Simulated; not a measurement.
# AlSO (doublet): correlated methods under varied settings at a displaced geometry (v1)

What do other methods and options give for AlSO (doublet) at this geometry, and how long do they take?

Computed with an electronic-structure code, Gaussian basis. Level: the settings change from run to run.

25 further runs of the same task are left out: 12 for a known fault of the program, 4 that didn't finish, 9 set aside as unsound or not needed. Runs told in other sessions of the task aren't counted.

## Step 1: The geometry

The geometry is a PBE0/def2-TZVP stationary point (not a proven minimum) with its atoms shifted at random (size 0.040 Å).

3 atoms, charge 0, spin multiplicity 2.

Atoms are counted from 1 here; the program's logs count them from 0.

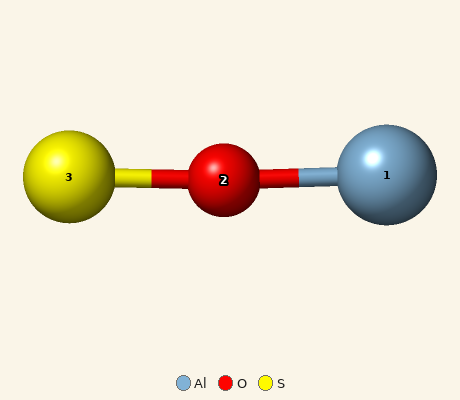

The structure; aluminium light blue, oxygen red, sulfur yellow; atoms are numbered from 1 in the order of the file.

## Step 2: MP2 on ROHF/cc-pVDZ

Input file in.yaml:

```yaml
crystal:
  periodic: [false, false, false]
  atoms:
    - {symbol: Al, position_ang: [-0.015433, -0.009008, 1.701240]}
    - {symbol: O, position_ang: [-0.016266, -0.025151, -0.030613]}
    - {symbol: S, position_ang: [0.031698, 0.034159, -1.670627]}
basis:
  gaussian: {orbitals: cc-pVDZ}
magnetization: {spin_polarized: false, initial_magnetization: 1}
correlation: {method: mp2, electrons: outside_noble_gas}
```

On the command line:

```sh
$ dft run in.yaml --threads 1 --pin off --events-out ev --progress --plain --max-ram 2393MiB
```

Output:

```text
Functional definition: HF
  name "HF"
  cite "Fock, Z. Phys. 61, 126 (1930) doi:10.1007/BF01340294"
  parent pbe
  exchange = exact_x
  correlation = 0
503 factors; integrals over basis functions are off by at most 1.2e-3 eV
mean field evaluation 1: about -19435.4586 eV, gradient 2.7e1 eV
mean field evaluation 2: about -19435.4642 eV, gradient 2.7e1 eV
mean field evaluation 4: about -19437.1707 eV, gradient 3.6e0 eV
mean field evaluation 8: about -19437.2294 eV, gradient 6.3e-4 eV
mean field evaluation 16: about -19437.2291 eV, gradient 2.8e-1 eV
mean field evaluation 32: about -19437.2294 eV, gradient 1.6e-4 eV
mean field evaluation 64: about -19431.0486 eV, gradient 2.3e1 eV
mean field evaluation 96: about -19437.2173 eV, gradient 1.8e0 eV
mean field evaluation 128: about -19437.1973 eV, gradient 1.3e0 eV
mean field -19437.22953328 eV, -714.3050103207 hartree, gradient 2.1e-10 eV, S^2 0.750000; 8 other end points of the search recorded, 0 dependent functions left out
mean field evaluation 160: about -19437.3527 eV, gradient 2.7e-4 eV
mean field evaluation 192: about -19437.3479 eV, gradient 1.4e-1 eV
11 core orbitals not correlated: weight in the atoms' cores, before any rotation towards them, 1.000 or more for the frozen orbitals, at most 0.000 for the correlated occupied ones
reference -19437.22953328 eV, -714.3050103207 hartree; 8, 7 occupied and 31, 32 virtual orbitals, 503 factors
second order -9.13831891 eV of doubles, -0.07604979 eV of singles
Total energy: -19446.44390199 eV, -714.6436321249 hartree
```

Run time: 5.5 s. Hardware: 1 thread of INTEL XEON PLATINUM 8581C at 2.10GHz, shared host.

## Step 3: HF (UHF)/STO-3G

Input file in.yaml:

```yaml
crystal:
  periodic: [false, false, false]
  atoms:
    - {symbol: Al, position_ang: [-0.015433, -0.009008, 1.701240]}
    - {symbol: O, position_ang: [-0.016266, -0.025151, -0.030613]}
    - {symbol: S, position_ang: [0.031698, 0.034159, -1.670627]}
basis:
  gaussian: {orbitals: STO-3G, point_charges: [{charge: -1.00, position_ang: [3.620, -0.536, -0.299]}]}
magnetization: {spin_polarized: true, initial_magnetization: 1}
hamiltonian: {xc: hf}
output: {forces: true, orbitals: {seedname: orbitals}}
```

Launched as before.

Output (excerpt; [...] marks lines left out):

```text
Functional definition: HF
  name "HF"
  cite "Fock, Z. Phys. 61, 126 (1930) doi:10.1007/BF01340294"
  parent pbe
[...]
261 factors; integrals over basis functions are off by at most 1.5e-5 eV
[...]
mean field -19210.85330409 eV, -705.9858373411 hartree, gradient 1.3e-7 eV, S^2 0.752677; 3 other end points of the search recorded, 0 dependent functions left out
[...]
reference -19210.85330409 eV, -705.9858373411 hartree; 19, 18 occupied and 4, 5 virtual orbitals, 261 factors
Total energy: -19210.85330409 eV, -705.9858373411 hartree
Atom 0 at    -0.015433    -0.009008     1.701240 Å, force     0.396974    -0.055056    -3.099153 eV/Å
Atom 1 at    -0.016266    -0.025151    -0.030613 Å, force    -0.459288     0.057725     2.256459 eV/Å
Atom 2 at     0.031698     0.034159    -1.670627 Å, force     0.112362    -0.013486     0.709253 eV/Å
Dipole moment:     0.114635    -0.008761     0.444130 e Å
```

Run time: 0.45 s. Hardware: 1 thread of INTEL XEON PLATINUM 8581C at 2.10GHz, shared host.

From the report: ⟨S²⟩ of the determinant 0.753 (pure doublet: 0.75).

## Step 4: CISD/def2-SVP

Input file in.yaml:

```yaml
crystal:
  periodic: [false, false, false]
  atoms:
    - {symbol: Al, position_ang: [-0.015433, -0.009008, 1.701240]}
    - {symbol: O, position_ang: [-0.016266, -0.025151, -0.030613]}
    - {symbol: S, position_ang: [0.031698, 0.034159, -1.670627]}
basis:
  gaussian: {orbitals: def2-SVP, point_charges: [{charge: -0.50, position_ang: [4.056, 0.720, -0.919]}]}
magnetization: {spin_polarized: false, initial_magnetization: 1}
hamiltonian: {pseudopotentials: {relativity: scalar}}
correlation: {active_space: {ras: {orbitals: [7, 1, 31], electrons: 15, max_holes: 2, max_particles: 2}, fixed_orbitals: true}}
output: {forces: true}
```

The command is unchanged.

Output (excerpt; [...] marks lines left out):

```text
Functional definition: HF
  name "HF"
  cite "Fock, Z. Phys. 61, 126 (1930) doi:10.1007/BF01340294"
  parent pbe
[...]
444 factors; integrals over basis functions are off by at most 1.4e-3 eV
[...]
mean field -19468.29109458 eV, -715.4465016442 hartree, gradient 3.6e-6 eV, S^2 0.750000; 6 other end points of the search recorded, 0 dependent functions left out
reference -19468.29109458 eV, -715.4465016442 hartree; 19, 18 occupied and 31, 32 virtual orbitals, 444 factors
state -19477.07661981 eV, -715.7693637412 hartree
[...]
Total energy: -19477.07661981 eV, -715.7693637412 hartree
Relativity: scalar
Atom 0 at    -0.015433    -0.009008     1.701240 Å, force     0.099929     0.008890    -0.588435 eV/Å
Atom 1 at    -0.016266    -0.025151    -0.030613 Å, force    -0.110646     0.013953    -0.123374 eV/Å
Atom 2 at     0.031698     0.034159    -1.670627 Å, force     0.034744    -0.019577     0.686022 eV/Å
Dipole moment:     0.120914     0.031814     0.039435 e Å
```

It took 10 s on 1 thread of INTEL XEON PLATINUM 8581C at 2.10GHz, shared host.

From the report: 122,427 determinants.

## Step 5: CCSD(T) on UHF/cc-pVDZ

Input file in.yaml:

```yaml
crystal:
  periodic: [false, false, false]
  atoms:
    - {symbol: Al, position_ang: [-0.015433, -0.009008, 1.701240]}
    - {symbol: O, position_ang: [-0.016266, -0.025151, -0.030613]}
    - {symbol: S, position_ang: [0.031698, 0.034159, -1.670627]}
basis:
  gaussian: {orbitals: cc-pVDZ}
magnetization: {spin_polarized: true, initial_magnetization: 1}
correlation: {method: ccsd_t, electrons: all}
scf: {lower_state_search: full}
output: {forces: true}
```

Launched as before.

Output (excerpt; [...] marks lines left out):

```text
Functional definition: HF
  name "HF"
  cite "Fock, Z. Phys. 61, 126 (1930) doi:10.1007/BF01340294"
  parent pbe
[...]
503 factors; integrals over basis functions are off by at most 1.2e-3 eV
[...]
mean field -19437.35280906 eV, -714.3095406221 hartree, gradient 1.6e-10 eV, S^2 0.760868; 15 other end points of the search recorded, 0 dependent functions left out
determinant -19437.35280906 eV, -714.3095406221 hartree, with singles and doubles -19447.51717749 eV, -714.6830742721 hartree
determinant -19437.35267730 eV, -714.3095357798 hartree, with singles and doubles -19447.51715064 eV, -714.6830732855 hartree
determinant -19434.93022600 eV, -714.2205123365 hartree, with singles and doubles -19444.43732259 eV, -714.5698916924 hartree
determinant -19434.92989548 eV, -714.2205001903 hartree, with singles and doubles -19444.43772380 eV, -714.5699064365 hartree
[...]
determinant -19437.35280906 eV, -714.3095406221 hartree, with singles and doubles -19447.51835408 eV, -714.6831175111 hartree
determinant -19437.35267730 eV, -714.3095357798 hartree, with singles and doubles -19447.51832802 eV, -714.6831165533 hartree
reference -19437.35280906 eV, -714.3095406221 hartree; 19, 18 occupied and 31, 32 virtual orbitals, 503 factors
second order -9.44829259 eV of doubles, -0.00000000 eV of singles
cycle   1  -10.16554517 eV  change   -1.5e-7 eV  update   1.4e-6
[...]
cycle   5  -10.16554342 eV  change   -1.8e-9 eV  update   2.8e-9
perturbative correction -0.29738251 eV, -0.0109286056 hartree
[...]
Total energy: -19447.81573499 eV, -714.6940460579 hartree
Atom 0 at    -0.015433    -0.009008     1.701240 Å, force    -0.004181    -0.001167     0.609160 eV/Å
Atom 1 at    -0.016266    -0.025151    -0.030613 Å, force    -0.003940    -0.007487    -0.169960 eV/Å
Atom 2 at     0.031698     0.034159    -1.670627 Å, force     0.008121     0.008655    -0.439199 eV/Å
Dipole moment:     0.006016     0.010595     0.161983 e Å
```

It took 73 s on 1 thread of INTEL XEON PLATINUM 8581C at 2.10GHz, shared host; peak memory 0.44 GiB.

From the report: ⟨S²⟩ of the determinant 0.761 (pure doublet: 0.75); correlation -10.4629 eV; T1 0.016; largest double amplitude 0.09.

## Step 6: All runs side by side

Where basis and cores are those of an earlier UCCSDT(Q)/cc-pVDZ run (-19447.5124 eV), and the records show the same count of frozen orbitals and kind of state, the miss against it is given; a blank cell means that this couldn't be shown.

```tsv
level	correlated	functions	energy (eV)	from UCCSDT(Q) (meV)	time
MP2 on ROHF/cc-pVDZ	outside noble gas	50	-19446.4439	1068.5	5.5 s
HF (UHF)/STO-3G (beside a point charge)		23	-19210.8533		0.45 s
CISD/def2-SVP (beside a point charge, relativity set)	outside noble gas	50	-19477.0766		10 s
CCSD(T) on UHF/cc-pVDZ	all	50	-19447.8157		73 s
```

## Step 7: Summary of results

| quantity | value |
| --- | --- |
| runs | 4 |
| quickest | HF (UHF)/STO-3G (beside a point charge), 0.45 s |
| slowest | CCSD(T) on UHF/cc-pVDZ, 73 s |

**Reading.** Total energies in different bases, with other cores or another treatment of relativity can't be set against each other. CCSD(T) on UHF/cc-pVDZ took 161 times as long as HF (UHF)/STO-3G (beside a point charge); the jobs differ in more than the method.

Hardware used for the timed runs behind this: one thread of Intel Xeon Platinum 8581C. The machines were shared with other jobs. The program was a development build.
